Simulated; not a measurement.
# ZnCdS₂: electron bands

ZnCdS₂, tetragonal, space group P4̄m2 (No. 115), a = 3.928 Å and c = 5.654 Å. The bands below were taken from an LDA calculation by the program (a plane-wave cutoff of 420 eV and 8 × 8 × 6 k-points). Dots are the computed points. Zero is the top of the valence band.

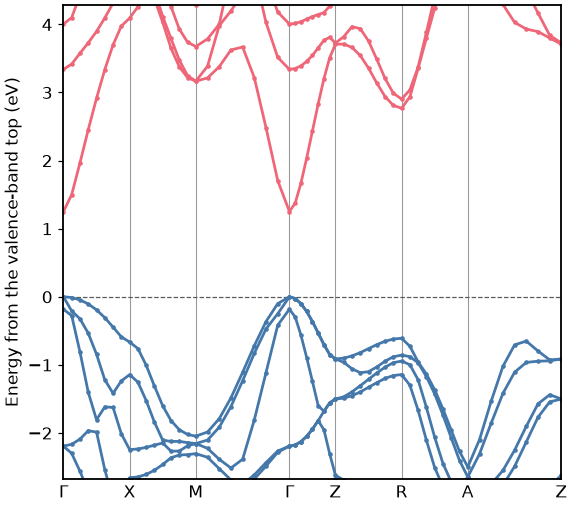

Both band edges lie at Γ on this path. The gap is 1.25 eV and direct on this path, to within 0.01 eV. Gaps from LDA tend to fall short of measured ones, often by a third or more. The run leaves out spin–orbit coupling, which splits some of these bands by up to a few tenths of an eV. Whether ZnCdS₂ takes this structure at room conditions isn't tested here.

Run times and hardware (LDA, ZnCdS2, 4 atoms, k-mesh 8×8×6, cutoff 420 eV), all on 2 threads of Arm Neoverse V2, shared host:

| run | dense mesh | wall time |
| --- | --- | --- |
| SCF | – | 7.7 s |
| SCF, dense-mesh levels and bands, from a saved state | 14×14×10 | 31 s |
